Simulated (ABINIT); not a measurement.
**Beyond one shot: PtS2 (P-3m1)**

How far does self-consistency move the gap of PtS2 (P-3m1)?

Method: LDA and many-body steps on it, plane waves, in ABINIT 10.8.3.

## 1. Set-up

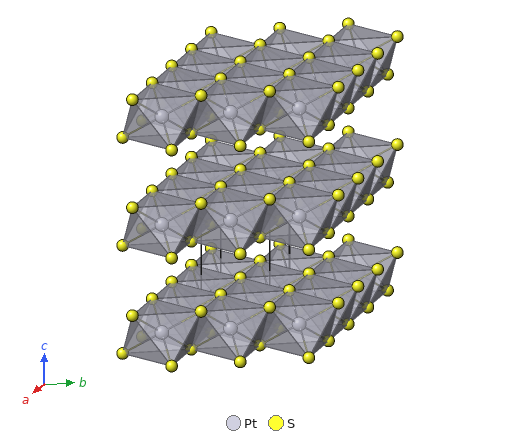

Start, viewed slightly off an axis; platinum light grey, sulfur yellow. 3×2×2 cells are drawn. Some periodic images of atoms are drawn too.

Coordinates:

```cif
data_structure
_symmetry_space_group_name_H-M 'P-3m1'
_symmetry_Int_Tables_number 164
_cell_length_a 3.5487
_cell_length_b 3.5487
_cell_length_c 5.5971
_cell_angle_alpha 90.000
_cell_angle_beta 90.000
_cell_angle_gamma 120.000
_cell_volume 61.04
loop_
_atom_site_label
_atom_site_type_symbol
_atom_site_symmetry_multiplicity
_atom_site_Wyckoff_symbol
_atom_site_fract_x
_atom_site_fract_y
_atom_site_fract_z
_atom_site_occupancy
Pt1 Pt 1 a 0.00000 0.00000 0.00000 1
S1 S 2 d 0.66667 0.33333 0.77966 1
```

The cell and positions are those that the Materials Project relaxed with its own functionals (PBE, PBE+U or r2SCAN), kept fixed. Spin-orbit coupling is left out unless a step names it.

## 2. Empty states on the mesh, 3×3×2 mesh, 67 bands

This step: ABINIT 10.8.3; DFT, LDA, plane waves, norm-conserving pseudopotentials.

The sums over transitions need many empty states on a uniform mesh; this step solves for them.

run.abi reads:

```
acell 3*1.0 Angstrom
rprim 
  3.548742189349 0.000000000014 0.000000000000
  -1.774371094686 3.073300887451 0.000000000000
  0.000000000000 0.000000000000 5.597066540000
ntypat 2
znucl 78 16
natom 3
typat 1 2 2
xred 
  0.000000000000 0.000000000000 0.000000000000
  0.666666666667 0.333333333333 0.779664060000
  0.333333333333 0.666666666667 0.220335940000
pp_dirpath "pseudos"
pseudos "Pt.upf, S.upf"
ecut 34
ngkpt 3 3 2
nshiftk 1
shiftk 0 0 0
kptopt 1
chksymbreak 0
iscf -2
irdden 1
istwfk *1
nband 67
nbdbuf 6
tolwfr 1e-09
nstep 60
prtvol 0
indata_prefix "in"
outdata_prefix "out"
tmpdata_prefix "tmp"
```

On the command line:

```
> OMP_NUM_THREADS=1 mpirun -n 8 abinit run.abi > log
```

Numbers of over 12 decimals in the logs are rounded to 6 here.

The log of the run:

```text
.Version 10.8.3 of ABINIT. v10.8.2 released Aug 2026.

 Symmetries : space group P-3 m 1 (#164); Bravais hP (primitive hexag.)
[... echo of the input left out ...]
== DATASET  1 ==================================================================
-   mpi_nproc: 8, omp_nthreads: 1 (-1 if OMP is not activated)
-    --> not optimal distribution: autoparal keyword recommended in input file <--

--- !DatasetInfo
iteration_state: {dtset: 1, }
dimensions: {natom: 3, nkpt: 6, mband: 67, nsppol: 1, nspinor: 1, nspden: 1, mpw: 3915, }
cutoff_energies: {ecut:  34.0, pawecutdg:  -1.0, }
[...]
1.41266    1.41266    1.41629    1.41629    1.53436    1.57596    1.60790    1.60829
   1.60829    1.67676    1.69631    1.69631    1.71307    1.71307    1.73809    1.83360
   1.84787    1.85920    1.85961
 prteigrs : prtvol=0 or 1, do not print more k-points.

== END DATASET(S) ==============================================================
================================================================================

 -outvars: echo values of variables after computation  --------
            nband          67
             nkpt           6
          spgroup         164
 [... the other variables as echoed above ...]

 Calculation completed.
```

Wall time 9.1 s (8 MPI ranks of Arm Neoverse V1, shared host); peak memory 0.51 GiB.

This step gave:

```
gap                                                           : 1.450 eV
k of the valence top                                          : 0, 0, 0
k of the conduction bottom                                    : 0.3333, 0.3333, 0
least direct gap                                              : 2.302 eV
k points computed                                             : 6
lowest point of the top converged band, above the valence top : 39.51 eV
```

On this mesh the gap is 1.450 eV.

The density comes from a self-consistent run that is not shown.

## 3. Screening, 3×3×2 mesh, 61 bands, screening to 108.8 eV

The RPA dielectric matrix is built and inverted for each q.

This step: RPA screening on LDA, plane waves, norm-conserving pseudopotentials.

run.abi: that of step 2 with these lines changed.

```diff
@@ -21,10 +21,11 @@
 chksymbreak 0
-iscf -2
-irdden 1
 istwfk *1
-nband 67
-nbdbuf 6
-tolwfr 1e-09
-nstep 60
-prtvol 0
+occopt 1
+irdwfk 1
+optdriver 3
+nband 61
+ecuteps 4
+inclvkb 2
+awtr 1
+symchi 1
 indata_prefix "in"
```

The log of the run:

```text
.Version 10.8.3 of ABINIT. v10.8.2 released Aug 2026.

 Symmetries : space group P-3 m 1 (#164); Bravais hP (primitive hexag.)
[... echo of the input left out ...]
== DATASET  1 ==================================================================
-   mpi_nproc: 8, omp_nthreads: 1 (-1 if OMP is not activated)

--- !DatasetInfo
iteration_state: {dtset: 1, }
dimensions: {natom: 3, nkpt: 6, mband: 61, nsppol: 1, nspinor: 1, nspden: 1, mpw: 3915, }
cutoff_energies: {ecut:  34.0, pawecutdg:  -1.0, }
electrons: {nelect:   3.00000000E+01, charge:   0.00000000E+00, occopt:   1.00000000E+00, tsmear:   1.00000000E-02, }

 SCREENING: Calculation of the susceptibility and dielectric matrices

 Based on a program developped by R.W. Godby, V. Olevano, G. Onida, and L. Reining.
 Incorporated in ABINIT by V. Olevano, G.-M. Rignanese, and M. Torrent.
.Using double precision arithmetic ; gwpc =  8

[... cell and pseudopotentials left out ...]
--------------------------------------------------------------------------------

 ==== K-mesh for the wavefunctions ====
 Number of points in the irreducible wedge :     6
[... list of points left out ...]
 Together with 12 symmetry operations and time-reversal symmetry
 yields    18 points in the full Brillouin Zone.

 ==== Q-mesh for the screening function ====
 Number of points in the irreducible wedge :     6
[... list of points left out ...]
 Together with 12 symmetry operations and time-reversal symmetry
 yields    18 points in the full Brillouin Zone.

 setmesh: FFT mesh size selected  =    24x   24x   40
          total number of points  =        23040

 vcoul_init : cutoff-mode = AUXILIARY_FUNCTION
 q-points for optical limit:   1
     1)      0.000010    0.000020    0.000030

- screening: taking advantage of time-reversal symmetry
- Maximum band index for partially occupied states nbvw = 15
- Remaining bands to be divided among processors   nbcw = 46
- Number of bands treated by each node ~5

 Number of electrons calculated from density =   30.0000; Expected =   30.0000
 average of density, n =  0.072826
 r_s =    1.4855
 omega_plasma =   26.0314 [eV]

 calculating chi0 at frequencies [eV] :
  1    0.000000E+00    0.000000E+00
  2    0.000000E+00    2.603142E+01

--------------------------------------------------------------------------------
  q-point number  1        q = ( 0.000000, 0.000000, 0.000000) [r.l.u.]
--------------------------------------------------------------------------------
[... chi0 elements left out ...]
 For q-point:  0.000010 0.000020 0.000030
  dielectric constant =   9.3940
  dielectric constant without local fields =  11.6844

  Average fulfillment of the sum rule on Im[epsilon] for q-point    1 :     54.16  [%]
[... wings left out ...]
  q-point number  2        q = ( 0.333333, 0.000000, 0.000000) [r.l.u.]
--------------------------------------------------------------------------------
[... chi0 elements left out ...]
  Average fulfillment of the sum rule on Im[epsilon] for q-point    2 :     63.41  [%]

 [... 4 further q-points ...]
```

The job ended after 6 s (8 MPI ranks; peak memory 0.97 GiB; 48 s of CPU time).

This step gave:

| Quantity | Value |
| --- | --- |
| ε∞ with local fields, on this mesh, along the program's q direction | 9.394 |
| the same without local fields | 11.68 |
| plasma frequency | 26.03 eV |
| plane waves in the screening matrix | 147 |

Local fields lower ε∞ by 20 %. On a Γ-centred mesh this coarse the value itself is usually too large, while a short band sum pulls it down.

## 4. G0W0

The self-energy is evaluated for the states that the input lists, and the levels follow from it, in one-shot runs by the linearised quasiparticle equation.

This step: G0W0 on LDA, plane waves, norm-conserving pseudopotentials.

run.abi: that of step 3 with these lines changed.

```diff
@@ -24,8 +24,17 @@
 irdwfk 1
-optdriver 3
+optdriver 4
 nband 61
+gwcalctyp 0
+ecutsigx 34
+symsigma 1
+nkptgw 2
+kptgw 
+  0.0000000000 0.0000000000 0.0000000000
+  0.3333333333 0.3333333333 0.0000000000
+bdgw 
+  13 17
+  14 17
 ecuteps 4
-inclvkb 2
-awtr 1
-symchi 1
+irdscr 1
+ppmodel 1
 indata_prefix "in"
```

The log of the run:

```text
.Version 10.8.3 of ABINIT. v10.8.2 released Aug 2026.

 Symmetries : space group P-3 m 1 (#164); Bravais hP (primitive hexag.)
[... echo of the input left out ...]
== DATASET  1 ==================================================================
-   mpi_nproc: 8, omp_nthreads: 1 (-1 if OMP is not activated)

--- !DatasetInfo
iteration_state: {dtset: 1, }
dimensions: {natom: 3, nkpt: 6, mband: 61, nsppol: 1, nspinor: 1, nspden: 1, mpw: 3915, }
cutoff_energies: {ecut:  34.0, pawecutdg:  -1.0, }
electrons: {nelect:   3.00000000E+01, charge:   0.00000000E+00, occopt:   1.00000000E+00, tsmear:   1.00000000E-02, }

 SIGMA: Calculation of the GW corrections

 Based on a program developped by R.W. Godby, V. Olevano, G. Onida, and L. Reining.
 Incorporated in ABINIT by V. Olevano, G.-M. Rignanese, and M. Torrent.
.Using double precision arithmetic ; gwpc =  8

[... cell and pseudopotentials left out ...]
--------------------------------------------------------------------------------

 ==== K-mesh for the wavefunctions ====
 Number of points in the irreducible wedge :     6
[... list of points left out ...]
 Together with 12 symmetry operations and time-reversal symmetry
 yields    18 points in the full Brillouin Zone.

 ==== Q-mesh for screening function ====
 Number of points in the irreducible wedge :     6
[... list of points left out ...]
 Together with 12 symmetry operations and time-reversal symmetry
 yields    18 points in the full Brillouin Zone.

 vcoul_init : cutoff-mode = AUXILIARY_FUNCTION
 q-points for optical limit:   1
     1)      0.000010    0.000020    0.000030
 setmesh: FFT mesh size selected  =    32x   32x   60
          total number of points  =        61440

 Number of electrons calculated from density =   30.0000; Expected =   30.0000
 average of density, n =  0.072826
 r_s =    1.4855
 omega_plasma =   26.0314 [eV]

 === KS Band Gaps ===
  >>>> For spin  1
   Minimum direct gap =   2.3017 [eV], located at k-point      :   0.3333  0.3333  0.0000
   Fundamental gap    =   1.4504 [eV], Top of valence bands at :   0.0000  0.0000  0.0000
                                       Bottom of conduction at :   0.3333  0.3333  0.0000
 SIGMA fundamental parameters:
 PLASMON POLE MODEL  1
 number of plane-waves for SigmaX                 3909
 number of plane-waves for SigmaC and W            147
 number of plane-waves for wavefunctions          3909
 number of bands                                    61
 number of independent spin polarizations            1
 number of spinorial components                      1
 number of k-points in IBZ                           6
 number of q-points in IBZ                           6
 number of symmetry operations                      12
 number of k-points in BZ                           18
 number of q-points in BZ                           18
 number of frequencies for dSigma/dE                 9
 frequency step for dSigma/dE [eV]                0.25
 number of omega for Sigma on real axis              0
 max omega for Sigma on real axis  [eV]           0.00
 zcut for avoiding poles [eV]                     0.10

 EPSILON^-1 parameters (SCR file):
 dimension of the eps^-1 matrix on file            147
 dimension of the eps^-1 matrix used               147
 number of plane-waves for wavefunctions          3909
 number of bands                                    61
 number of q-points in IBZ                           6
 number of frequencies                               2
 number of real frequencies                          1
 number of imag frequencies                          1

 matrix elements of self-energy operator (all in [eV])

 Perturbative Calculation

--- !SelfEnergy_ee
iteration_state: {dtset: 1, }
kpoint     : [   0.000,    0.000,    0.000, ]
spin       : 1
KS_gap     :    2.835
QP_gap     :    3.852
Delta_QP_KS:    1.017
data: !SigmaeeData |
     Band     E0 <VxcDFT>   SigX SigC(E0)      Z dSigC/dE  Sig(E)    E-E0       E
       13   5.126 -13.805 -15.913   1.983   0.782  -0.279 -13.902  -0.097   5.028
       14   5.126 -13.805 -15.913   1.983   0.782  -0.279 -13.902  -0.097   5.028
       15   5.613 -13.291 -14.889   1.556   0.778  -0.285 -13.323  -0.032   5.580
       16   8.448 -16.540 -12.815  -2.464   0.781  -0.281 -15.555   0.985   9.432
       17   8.448 -16.540 -12.815  -2.464   0.781  -0.281 -15.555   0.985   9.432

--- !SelfEnergy_ee
iteration_state: {dtset: 1, }
kpoint     : [   0.333,    0.333,    0.000, ]
spin       : 1
KS_gap     :    2.302
QP_gap     :    3.093
Delta_QP_KS:    0.791
data: !SigmaeeData |
     Band     E0 <VxcDFT>   SigX SigC(E0)      Z dSigC/dE  Sig(E)    E-E0       E
       14   4.761 -17.623 -21.030   3.721   0.779  -0.284 -17.378   0.245   5.006
       15   4.761 -17.623 -21.030   3.721   0.779  -0.284 -17.378   0.245   5.006
       16   7.063 -16.366 -12.505  -2.551   0.791  -0.264 -15.330   1.036   8.099
       17   7.063 -16.366 -12.505  -2.551   0.791  -0.264 -15.330   1.036   8.099

== END DATASET(S) ==============================================================
================================================================================

 -outvars: echo values of variables after computation  --------
           etotal      0.0000000000E+00
            nband          61
             nkpt           6
          spgroup         164
 [... the other variables as echoed above ...]

 Calculation completed.
```

Run time: 3.5 s. Hardware: 8 MPI ranks; peak memory 0.76 GiB; 27 s of CPU time.

This step gave:

* G0W0 gap on the points computed: 2.519 eV
* starting gap on the mesh: 1.450 eV
* k of the valence top: 0, 0, 0
* k of the conduction bottom: 0.3333, 0.3333, 0
* Z at the valence top: 0.778
* Z at the conduction bottom: 0.791
* least direct G0W0 gap on the computed points: 3.093 eV

The gap on the mesh goes from 1.45 eV to 2.52 eV, a correction of +1.07 eV.

## 5. QSGW, cycle 1

This step: QSGW on LDA, plane waves, norm-conserving pseudopotentials.

run.abi: that of step 4 with these lines changed.

```diff
@@ -26,12 +26,20 @@
 nband 61
-gwcalctyp 0
+gwcalctyp 28
 ecutsigx 34
-symsigma 1
-nkptgw 2
+symsigma 0
+nkptgw 6
 kptgw 
   0.0000000000 0.0000000000 0.0000000000
+  0.3333333333 0.0000000000 0.0000000000
   0.3333333333 0.3333333333 0.0000000000
+  0.0000000000 0.0000000000 0.5000000000
+  0.3333333333 0.0000000000 0.5000000000
+  0.3333333333 0.3333333333 0.5000000000
 bdgw 
-  13 17
-  14 17
+  7 21
+  7 21
+  7 21
+  7 21
+  7 21
+  7 21
 ecuteps 4
@@ -39,2 +47,3 @@
 ppmodel 1
+rhoqpmix 0.3
 indata_prefix "in"
```

The log of the run:

```text
.Version 10.8.3 of ABINIT. v10.8.2 released Aug 2026.

 Symmetries : space group P-3 m 1 (#164); Bravais hP (primitive hexag.)
[... echo of the input left out ...]
== DATASET  1 ==================================================================
-   mpi_nproc: 8, omp_nthreads: 1 (-1 if OMP is not activated)

--- !DatasetInfo
iteration_state: {dtset: 1, }
dimensions: {natom: 3, nkpt: 6, mband: 61, nsppol: 1, nspinor: 1, nspden: 1, mpw: 3915, }
cutoff_energies: {ecut:  34.0, pawecutdg:  -1.0, }
electrons: {nelect:   3.00000000E+01, charge:   0.00000000E+00, occopt:   1.00000000E+00, tsmear:   1.00000000E-02, }

 SIGMA: Calculation of the GW corrections

 Based on a program developped by R.W. Godby, V. Olevano, G. Onida, and L. Reining.
 Incorporated in ABINIT by V. Olevano, G.-M. Rignanese, and M. Torrent.
.Using double precision arithmetic ; gwpc =  8

[... cell and pseudopotentials left out ...]
--------------------------------------------------------------------------------

 ==== K-mesh for the wavefunctions ====
 Number of points in the irreducible wedge :     6
[... list of points left out ...]
 Together with 12 symmetry operations and time-reversal symmetry
 yields    18 points in the full Brillouin Zone.

 ==== Q-mesh for screening function ====
 Number of points in the irreducible wedge :     6
[... list of points left out ...]
 Together with 12 symmetry operations and time-reversal symmetry
 yields    18 points in the full Brillouin Zone.

 vcoul_init : cutoff-mode = AUXILIARY_FUNCTION
 q-points for optical limit:   1
     1)      0.000010    0.000020    0.000030
 setmesh: FFT mesh size selected  =    32x   32x   60
          total number of points  =        61440

 Number of electrons calculated from density =   30.0000; Expected =   30.0000
[...]
KS_gap     :    2.330
QP_gap     :    3.479
Delta_QP_KS:    1.148
data: !SigmaeeData |
     Band     E_DFT   <VxcDFT>   E(N-1)  <Hhartree>   SigX  SigC[E(N-1)]    Z     dSigC/dE  Sig[E(N)]  DeltaE  E(N)_pert E(N)_diago
[...]
--- !SelfEnergy_ee
iteration_state: {dtset: 1, }
kpoint     : [   0.333,    0.333,    0.500, ]
spin       : 1
KS_gap     :    3.419
QP_gap     :    4.382
Delta_QP_KS:    0.963
data: !SigmaeeData |
     Band     E_DFT   <VxcDFT>   E(N-1)  <Hhartree>   SigX  SigC[E(N-1)]    Z     dSigC/dE  Sig[E(N)]  DeltaE  E(N)_pert E(N)_diago
[...]
20    13.576   -10.668    13.576    24.243    -5.239    -4.406     1.000     0.000    -9.645     1.023    14.598    14.607
       21    13.783    -9.129    13.783    22.912    -3.943    -4.420     1.000     0.000    -8.363     0.766    14.549    14.610

 New Fermi energy :        2.569522E-01 Ha ,    6.992026E+00 eV

 === QP Band Gaps ===
  >>>> For spin  1
   Minimum direct gap =   3.3027 [eV], located at k-point      :   0.3333  0.3333  0.0000
   Fundamental gap    =   2.8493 [eV], Top of valence bands at :   0.0000  0.0000  0.0000
                                       Bottom of conduction at :   0.3333  0.3333  0.0000

 writing QP data on file : out_QPS

 Convergence of QP corrections
 >>>>> For spin  1 <<<<<
.  kptgw no:  1; Maximum DeltaE = (  -0.042   0.000) for band index: 15
.  kptgw no:  2; Maximum DeltaE = (   0.382   0.001) for band index: 12
.  kptgw no:  3; Maximum DeltaE = (   0.262   0.007) for band index: 10
.  kptgw no:  4; Maximum DeltaE = (   0.413   0.000) for band index: 13
.  kptgw no:  5; Maximum DeltaE = (   0.236  -0.006) for band index: 10
.  kptgw no:  6; Maximum DeltaE = (  -0.254  -0.013) for band index: 12

== END DATASET(S) ==============================================================
================================================================================

 -outvars: echo values of variables after computation  --------
           etotal      0.0000000000E+00
            nband          61
             nkpt           6
          spgroup         164
 [... the other variables as echoed above ...]

 Calculation completed.
```

Run time: 14 s. Hardware: 8 MPI ranks; peak memory 1.6 GiB.

Numbers from this step:

| Property | Result |
| --- | --- |
| quasiparticle gap on the mesh | 2.850 eV |
| gap of the density functional on the mesh | 1.450 eV |
| k of the valence top | 0, 0, 0 |
| k of the conduction bottom | 0.3333, 0.3333, 0 |
| Z at the valence top | 1 |
| Z at the conduction bottom | 1 |
| least direct quasiparticle gap on the computed points | 3.303 eV |

Against G0W0 in ABINIT (3×3×2 mesh, 61 bands, screening to 108.8 eV, Godby-Needs plasmon pole), the gap moves by +0.331 eV.

[end of part 1 of 4]

[Paths, hosts, dates, memory and timing lines, banners, echoed tables and standing remarks are left out of the program output.]

[Logs are printed without paths, hosts, clocks, repeated set-up lines and the standing remarks that a program may print on its own settings, such as how far it seeks lower states.]

[Runs of the session that timed out or met a known fault of the program may be left out.]

[Hosts, paths, dates, database ids (printed as entryN), source tags and the programs' standing remarks are cut or masked in the printed files.]

[G0W0 gaps are taken among the corrected bands and points alone; a level outside them can change the order at an edge.]

[Where the unnamed code stands beside ABINIT at settings called matched, ABINIT's density can come from a denser mesh and the files from another edition; pairs whose starting gaps differed by over 0.03 eV were left out, so agreement reads better than it is.]
